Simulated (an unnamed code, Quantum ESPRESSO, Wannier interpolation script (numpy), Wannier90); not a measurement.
# Fe: intrinsic Hall effects, part 3 of 3

How large a transverse current does the Berry curvature of Fe drive, and how does it follow the filling?

Quantum ESPRESSO and Wannier90; PBEsol, plane waves, spinors with spin–orbit coupling; Wannier interpolation.

So far. Step 2 (SCF on spinors): The run ends ferromagnetic, in the typed pattern.

### 10. Interpolation on dense meshes

Level of this step: Wannier interpolation of PBEsol plane-wave DFT on spinors with spin-orbit coupling, PseudoDojo norm-conserving fully relativistic potentials; rigid bands, intrinsic parts; majority spin along the axis (Wannier interpolation script (numpy)).

Now the model is summed over the zone. Several meshes show the convergence; the finer ones use the symmetry of the state to skip equivalent points.

A script takes Wannier90's subspace and gauge as they are, with no iterations of its own, and reads the exact spin matrices. Pairs of states closer than 0.02 eV are damped in the spin and orbital sums (the key broadening serves the optics alone). Meshes are rounded to multiples of the Wannier mesh, and the results are averaged over the point group, which imposes its zeros and equalities. The key l_leaves_out drops the listed p shells from the orbital operator. Vectors are given as (σ_yz, σ_zx, σ_xy). The axis is that of the majority spin, which the programs print as a positive magnetization (up less down electrons); the magnetic moment of electrons points against their spin, so papers that count along it give the other sign.

berry.in reads:

```
seed = w
model = wannier90
reduce_mesh = true
fermi_energy = 18.19856
temperature = 300
threads = 4
electrons = 8
moments = 0.000 0.000 2.207
meshes = 49 49 49  105 105 105  154 154 154
outer_window = 9.52 69.79
frozen_window = 9.52 21.2
l_leaves_out = 2  # p shells of the metals
broadening = 0.05
plane = -0.5 -0.5 -0.0  1 0 0  0 1 0
plane_points = 61
node_window = 0.2
node_mesh = 14
```

The run is started by

```console
> python berry.py berry.in
```

The log of the run:

```text
Wannier interpolation of Berry-phase quantities

 bands 38, functions 18, k-points 343 (7 7 7), neighbours 12
 states in the outer window: 30 to 37; frozen: 10 to 12
 subspace: Omega_I = 9.9086 A^2 [...]; least singular value of the projections 2.33e-01; [...]; share on the trial orbitals 0.9852
 total spread 18.0796 A^2
   n      centre (A)                     spread (A^2)
   1    0.0000    0.0000    0.0000     1.6054
   2    0.0000    0.0000    0.0000     1.6344
   3    0.0000    0.0000    0.0000     1.5606
   4    0.0000    0.0000    0.0000     1.5856
   5    0.0000    0.0000    0.0000     1.5606
   6    0.0000    0.0000    0.0000     1.5856
[...]
sums are averaged over 16 operations of the point group (8 with time reversal)
 Fermi level of the model for 8 electrons at 300 K: 18.1964 eV (-2 meV from the typed one)
 model ready after 19 s

 anomalous Hall conductivity at the Fermi level (S/cm)
   mesh            T = 0: yz          zx          xy    |  T: yz          zx          xy       seconds   points summed
   49   49   49          0.0         0.0      -829.7  |         0.0         0.0      -733.5      33.1    117649
  105  105  105          0.0         0.0      -726.5  |         0.0         0.0      -717.6      28.1     98784
  154  154  154          0.0         0.0      -704.3  |         0.0         0.0      -709.8      80.5    286062
 mesh 49 49 49: spin Hall z:xy x:yz y:zx     128.8     574.2     562.6; orbital    2108.5    2101.3    2125.0; Nernst   0.000   0.000   0.002
 mesh 105 105 105: spin Hall z:xy x:yz y:zx     129.1     623.1     647.3; orbital    2100.8    2103.9    2104.1; Nernst   0.000   0.000   0.247
 mesh 154 154 154: spin Hall z:xy x:yz y:zx     124.7     601.5     603.4; orbital    2101.9    2105.3    2104.7; Nernst   0.000   0.000   0.120
 largest part removed by the averaging on the shifted mesh 49 49 49 (noise of model and mesh): ahc 21, shc 177, ohc 13

 at the Fermi level, T = 300 K: states below 8.000, density of states 0.993 /eV a cell
 anomalous Nernst conductivity yz zx xy (A/(m K)):     0.000     0.000     0.120
 plasma energies xx yy zz (eV):    6.461    6.461    6.443
 spin moment of the model (muB):    0.000    0.000    2.209
 orbital moment about the atoms (muB):   0.0000   0.0000   0.0561
 spin Hall conductivity ((hbar/e) S/cm); rows current, columns field
   x         0.0        0.0        0.0
             0.0        0.0      601.5
             0.0     -603.4        0.0
   y         0.0        0.0     -601.5
             0.0        0.0        0.0
           603.4        0.0        0.0
   z         0.0      124.7        0.0
          -124.7        0.0        0.0
             0.0        0.0        0.0
 orbital (atom-centred) Hall conductivity ((hbar/e) S/cm); rows current, columns field
   x         0.0        0.0        0.0
             0.0        0.0     2105.3
             0.0    -2104.7        0.0
   y         0.0        0.0    -2105.3
             0.0        0.0        0.0
          2104.7        0.0        0.0
   z         0.0     2101.9        0.0
         -2101.9        0.0        0.0
             0.0        0.0        0.0
[...]
curvature map on 61 x 61 points: largest |Omega| x y z (A^2)        2.1        2.1        6.4

 touching points of neighbouring bands within 0.2 eV: 22 found (6 s; the search isn't exhaustive)
    k (fractional)              lower band  E-EF (eV)  Chern number
  -0.2511   0.2511   0.4265        7       0.051 line or unresolved
   0.2511  -0.2511   0.4265        7       0.051 line or unresolved
  -0.4726  -0.4726   0.4726        6       0.093       +1
  -0.4434   0.4434   0.2583        7       0.122 line or unresolved
  -0.4311   0.4311   0.2532        7       0.072 line or unresolved
   0.4311  -0.4311   0.2532        7       0.072 line or unresolved
  -0.3958   0.3958  -0.2336        7      -0.111 line or unresolved
   0.3958  -0.3958  -0.2336        7      -0.111 line or unresolved
   0.2288   0.2288  -0.2288        9      -0.034 line or unresolved
  -0.2228   0.2228  -0.2513        9       0.024 line or unresolved
   0.2228  -0.2228  -0.2513        9       0.024 line or unresolved
   0.2642  -0.2642  -0.4627        7       0.183 line or unresolved
  -0.2642   0.2642  -0.4627        7       0.183 line or unresolved
  -0.2288  -0.2288   0.2288        9      -0.034 line or unresolved
  -0.2625   0.2625  -0.4563        7       0.165 line or unresolved
   0.2625  -0.2625  -0.4563        7       0.165 line or unresolved
  -0.2609   0.2609  -0.2219        9       0.076 line or unresolved
   0.2609  -0.2609  -0.2219        9       0.076 line or unresolved
   0.4127  -0.4127   0.2440        7      -0.017 line or unresolved
  -0.4127   0.4127   0.2440        7      -0.017 line or unresolved
  -0.4694   0.4694   0.2657        7       0.199 line or unresolved
   0.4694  -0.4694   0.2657        7       0.199 line or unresolved

 done after 171 s
```

The job ended after 2.9 min (4 threads of Arm Neoverse N1, shared host; peak memory 0.49 GiB).

The model follows the run's bands within 1.5 eV of the Fermi energy to 7.1 meV r.m.s. and 54 meV at worst, inside the 50 and 400 meV that were set as limits.

On the meshes from coarse to fine the Hall conductivity along the spin axis at 300 K reads -733, -718 and -710 S/cm. The last step changes it by about 1 %, so at the Fermi energy the sum has settled for this model.

On the meshes from coarse to fine the spin Hall component z:xy at 300 K reads 129, 129 and 125 (hbar/e) S/cm. The last step changes it by about 4 %.

T = 300 K, mesh [154, 154, 154]. Table of anomalous Hall conductivity, xy by shift of the Fermi energy, zero at the neutral filling:

```tsv
shift of the Fermi energy (eV)	anomalous Hall conductivity, xy (S/cm)
-1.4	-224
-1.2	-792
-1.0	-950
-0.8	295
-0.6	11.2
-0.4	-505
-0.2	-639
0.0	-710
0.2	-610
0.4	-538
0.6	-412
0.8	-383
1.0	-396
1.2	-420
1.4	-471
```

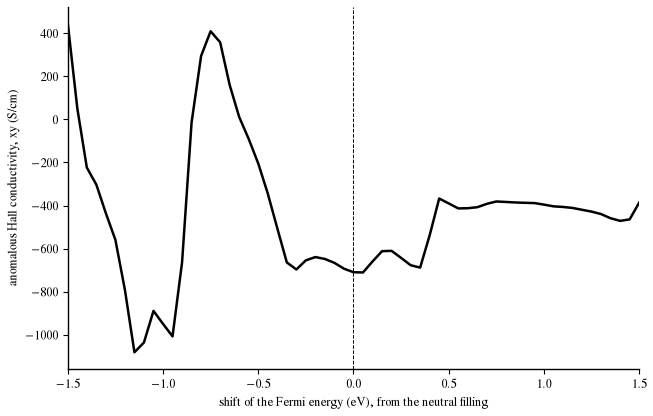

Anomalous Hall conductivity, xy against shift of the Fermi energy.

T = 300 K, mesh [154, 154, 154]. Spin Hall conductivity, z:xy against shift of the Fermi energy, zero at the neutral filling:

```tsv
shift of the Fermi energy (eV)	spin Hall conductivity, z:xy ((hbar/e) S/cm)
-1.4	-221
-1.2	-199
-1.0	68.7
-0.8	129
-0.6	47.7
-0.4	-29.9
-0.2	34.3
0.0	125
0.2	69.2
0.4	6
0.6	-56.5
0.8	-43.1
1.0	-22.3
1.2	2.90
1.4	52.3
```

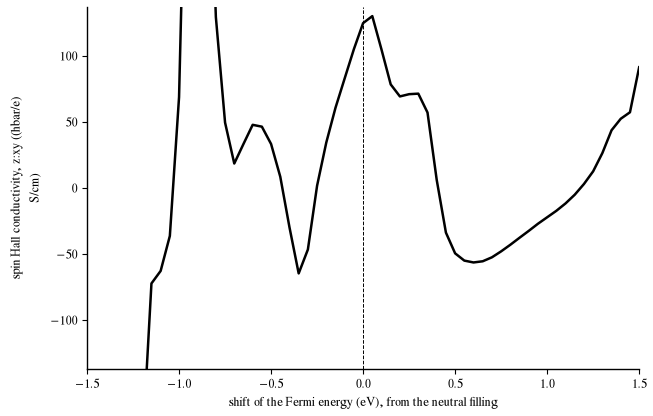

Spin Hall conductivity, z:xy against shift of the Fermi energy.

The orbital current is built from atom-centred L of d and f shells and p of p-block atoms; its size, and at times its sign, hang on that choice and on the model.

T = 300 K, mesh [154, 154, 154]. The orbital Hall conductivity, z:xy by shift of the Fermi energy, zero at the neutral filling:

```tsv
shift of the Fermi energy (eV)	orbital Hall conductivity, z:xy ((hbar/e) S/cm)
-1.4	3301
-1.2	3278
-1.0	3372
-0.8	2255
-0.6	2231
-0.4	2245
-0.2	2234
0.0	2102
0.2	1950
0.4	1703
0.6	1734
0.8	1713
1.0	1683
1.2	1656
1.4	1674
```

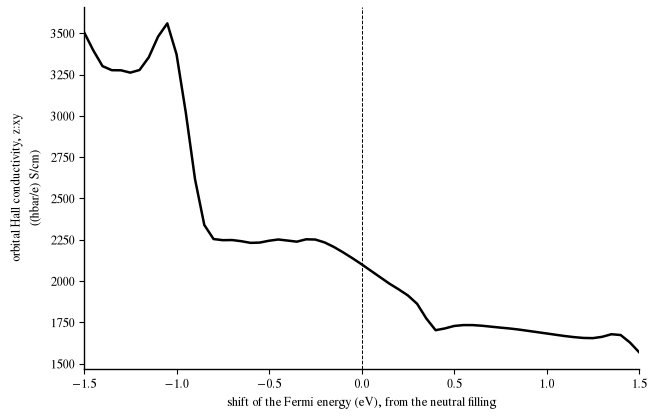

Orbital Hall conductivity, z:xy, plotted against shift of the Fermi energy.

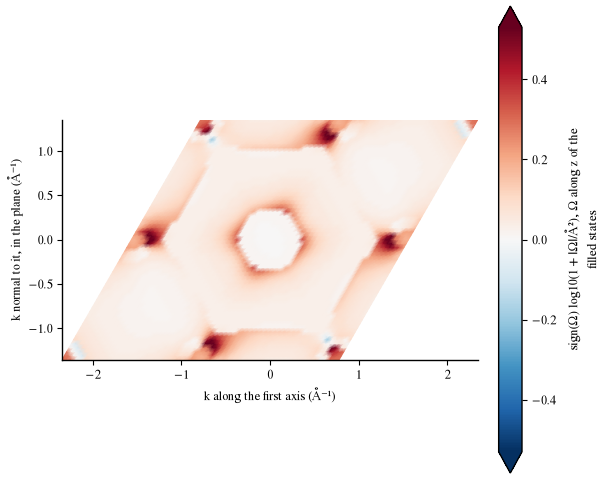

Sign(Ω) log10(1 + |Ω|/Å²), Ω along z of the filled states over k along [1.0, 0.0, 0.0] and k along [0.0, 1.0, 0.0].

Touching points found near the Fermi energy:

```tsv
k1	k2	k3	lower band of the model	E - EF (eV)	Chern number (0: line or unresolved)
-0.2511	0.2511	0.4265	7	0.051	0
0.2511	-0.2511	0.4265	7	0.051	0
-0.4726	-0.4726	0.4726	6	0.093	1
-0.4434	0.4434	0.2583	7	0.122	0
-0.4311	0.4311	0.2532	7	0.072	0
0.4311	-0.4311	0.2532	7	0.072	0
-0.3958	0.3958	-0.2336	7	-0.111	0
0.3958	-0.3958	-0.2336	7	-0.111	0
0.2288	0.2288	-0.2288	9	-0.034	0
-0.2228	0.2228	-0.2513	9	0.024	0
0.2228	-0.2228	-0.2513	9	0.024	0
0.2642	-0.2642	-0.4627	7	0.183	0
-0.2642	0.2642	-0.4627	7	0.183	0
-0.2288	-0.2288	0.2288	9	-0.034	0
-0.2625	0.2625	-0.4563	7	0.165	0
0.2625	-0.2625	-0.4563	7	0.165	0
-0.2609	0.2609	-0.2219	9	0.076	0
0.2609	-0.2609	-0.2219	9	0.076	0
0.4127	-0.4127	0.244	7	-0.017	0
-0.4127	0.4127	0.244	7	-0.017	0
-0.4694	0.4694	0.2657	7	0.199	0
0.4694	-0.4694	0.2657	7	0.199	0
```

Lorentzian half width 0.05 eV; sound only where both levels lie in the frozen window. Interband conductivity against photon energy:

```tsv
photon energy (eV)	Re xx = Re yy (S/cm)	Re zz (S/cm)	Re xy (S/cm)	Im xy (S/cm)
0.000	2101	2201	-662	0
0.500	3274	3282	-379	-231
1.000	4861	4873	-288	-333
1.500	5126	5125	-142	-302
2.000	6359	6349	-121	-314
2.500	7977	7960	57	-415
3.000	9888	9868	119	-225
3.500	8316	8321	158	-147
4.000	4506	4507	83	-71
4.500	3067	3066	53	-57
5.000	3574	3572	66	-86
5.500	3047	3047	92	-67
6.000	2492	2492	107	-57
```

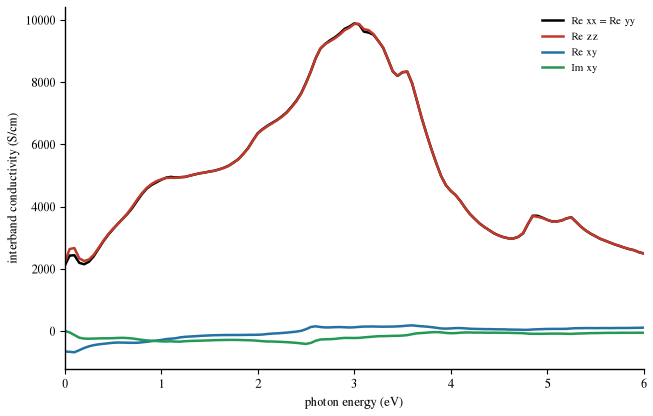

Interband conductivity, plotted against photon energy.

### 11. Spin Hall conductivity by postw90

postw90 gives one component by its own formula, as a check of size and sign.

w.win reads:

```
(the same file with)
berry = true
berry_task = shc
shc_method = qiao
berry_kmesh = 42 42 42
shc_alpha = 1
shc_beta = 2
shc_gamma = 3
kubo_adpt_smr = false
kubo_smr_fixed_en_width = 0.05
fermi_energy_min = 17.1986
fermi_energy_max = 19.1986
fermi_energy_step = 0.1
```

The run is started by

```console
> OMP_NUM_THREADS=1 mpirun -n 4 postw90.x w > shc.out
```

The log of the run:

```text
[excerpt: banners, tables of k-points and intermediate centres left out]
                                    SYSTEM
                                    ------
                              Lattice Vectors (Ang)
                    a_1    -1.420163   1.420163   1.420163
                    a_2     1.420163  -1.420163   1.420163
                    a_3     1.420163   1.420163  -1.420163
                   Unit Cell Volume:      11.45710  (Ang^3)
                        Reciprocal-Space Vectors (Ang^-1)
                    b_1     0.000000   2.212135   2.212135
                    b_2     2.212135   0.000000   2.212135
                    b_3     2.212135   2.212135   0.000000
 *----------------------------------------------------------------------------*
 |   Site       Fractional Coordinate          Cartesian Coordinate (Ang)     |
 +----------------------------------------------------------------------------+
 | fe   1   0.00000   0.00000   0.00000   |    0.00000   0.00000   0.00000    |
 *----------------------------------------------------------------------------*
 *-------------------------------- POSTW90 -----------------------------------*
 |  Number of Wannier Functions               :                18             |
 |  Number of electrons per state             :                 1             |
 |  Scissor shift applied to conduction bands :             0.000             |
 |  Number of valence bands                   :       not defined             |
 |  Fermi energy     :      21 steps from   17.199 to   19.199 eV             |
 |  Output verbosity (1=low, 5=high)          :                 1             |
 |  Timing Level (1=low, 5=high)              :                 1             |
 |  Optimisation (0=memory, 3=speed)          :                 3             |
[... cut ...]
 +----------------------------------------------------------------------------+
 | Completeness relation is fully satisfied [Eq. (B1), PRB 56, 12847 (1997)]  |
 +----------------------------------------------------------------------------+
 |                  b_k Vectors (Ang^-1) and Weights (Ang^2)                  |
 |                  ----------------------------------------                  |
 |            No.         b_k(x)      b_k(y)      b_k(z)        w_b           |
 |            ---        --------------------------------     --------        |
 +----------------------------------------------------------------------------+
 |                           b_k Directions (Ang^-1)                          |
 |                           -----------------------                          |
 |            No.           x           y           z                         |
 |            ---        --------------------------------                     |
 +----------------------------------------------------------------------------+
 Reading restart information from file w.chk :
 written on   at 19:31:18 ... done
 Reading overlaps from w.mmn in get_AA_R
 Reading spin matrices from w.spn in get_SS_R : Created
 Reading spin matrices from w.spn in get_SHC_R : Created
 Reading overlaps from w.mmn in get_SHC_R
 Properties calculated in module  b e r r y
   * Spin Hall Conductivity
     Qiao's SHC (Phys.Rev.B 98.214402)
     Fermi energy scan
 Calculation started
 Interpolation grid: 42 42 42
 Using fixed smearing
       fixed smearing width    0.050 eV
 Output data files related to Spin Hall conductivity:
   * w-shc-fermiscan.dat
 All done: postw90 exiting
```

T = 0 K, mesh [42, 42, 42]. The spin Hall conductivity, z:xy by shift of the Fermi energy, zero at the Fermi energy typed for the model:

```tsv
shift of the Fermi energy (eV)	spin Hall conductivity, z:xy ((hbar/e) S/cm)
-1.000	-76.4
-0.900	628
-0.800	124
-0.700	-85.3
-0.600	58.1
-0.500	30.6
-0.400	14.3
-0.300	-88.5
-0.200	11.6
-0.100	76
0.000	39.4
0.100	85.6
0.200	563
0.300	39.1
0.400	23.8
0.500	-45.1
0.600	-52.5
0.700	-80.7
0.800	-69.6
0.900	-46.4
1.000	-31.3
```

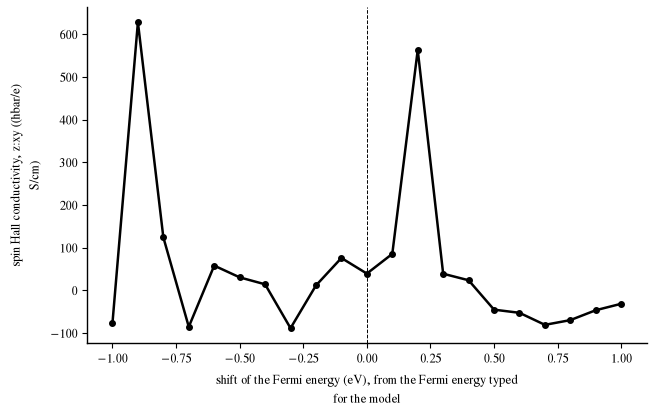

Spin Hall conductivity, z:xy, plotted against shift of the Fermi energy.

The scan is centred on the Fermi energy typed for the model. At zero temperature and on this coarse mesh it is a rough check: at zero shift it gives 39.4, and the dense sum at 300 K gave 125 for this component. The two also damp close pairs of states differently (0.05 and 0.02 eV), which matters where spin–orbit splittings are that small.

### 12. A check by hand

The volume an atom is 11.46 Å³, and its cube root, d = 2.25 Å, serves as a length scale. One conductance quantum over that length gives (e²/h)/d = 3.874×10⁻⁵ S / 2.25×10⁻⁸ cm = 1722 S/cm. The computed -710 S/cm is -0.41 of that. For a sample with a resistivity of 50 μΩ cm (σ = 2×10⁴ S/cm, a value assumed for the example) the Hall angle would be -710/20000 = -3.5 %.

### 13. What came out

```yaml
state: ferromagnetic
anomalous_hall_conductivity_at_300_k_yz_zx_xy: 0, 0, -710 S/cm
anomalous_nernst_conductivity_at_300_k: 0, 0, 0.12 A/(m K), in doubt
spin_hall_conductivity_z_xy_spin_current_field_at_300_k: 125 (hbar/e) S/cm
wannier_functions: 18, miss along the path 7.1 meV r.m.s. near the Fermi energy
```

**Reading.** At 300 K the intrinsic Hall conductivity along the spin axis is -710 S/cm. The spin Hall conductivity z:xy is 125 (hbar/e) S/cm (in doubt, see below). In doubt: the Nernst value (not converged in the mesh) and the spin Hall value (on the coarsest mesh the averaging over the point group removed a part that isn't small against it). A shift of the Fermi energy by ±0.1 eV moves the largest component between -711 and -660 S/cm. The curvature on the map reaches about 6.4 Å². The search found 1 touching points with a Chern number within 0.2 eV of the Fermi energy; their charges sum to +1, so the list is not whole. In the results only the spin Hall component with the spin along the moments is given; where spin–orbit splittings are small, it also hangs on the damping of close pairs (0.02 eV here). Only the intrinsic part is computed; wherever there are carriers, scattering adds side-jump and skew parts of either sign. The typed magnetic state was kept.

Computed beside measured (counted along the magnetisation):

```tsv
run	computed (S/cm)	measured	ratio
PBEsol	710	1032	0.69
```

How well it matches: The last run gives 0.69 of the measured value, the right size but not more. The cited paper computes 753 S/cm itself, close to the value here, so the miss is not peculiar to this run. The direction of the moments in the measurement isn't matched here. Measured values hold side-jump and skew-scattering parts, disorder and temperature, and differ between samples; the intrinsic part is sensitive to where the functional puts states near the Fermi energy.

[Logs and program files are shortened in this print: banners, set-up blocks, solver, clock and traceback lines can be left out without a mark of their own.]

[Logs are printed without paths, hosts, clocks, repeated set-up lines and the standing remarks that a program may print on its own settings, such as how far it seeks lower states.]

[Hosts, paths, dates, database ids (printed as entryN), source tags and the programs' standing remarks are cut or masked in the printed files.]

[Where a cell is said to come from a database of computed structures, the database is the Materials Project.]

[Lattice constants of own cells that a recipe calls measured were typed without a cited source.]

[This study's Quantum ESPRESSO runs used version 7.5.]
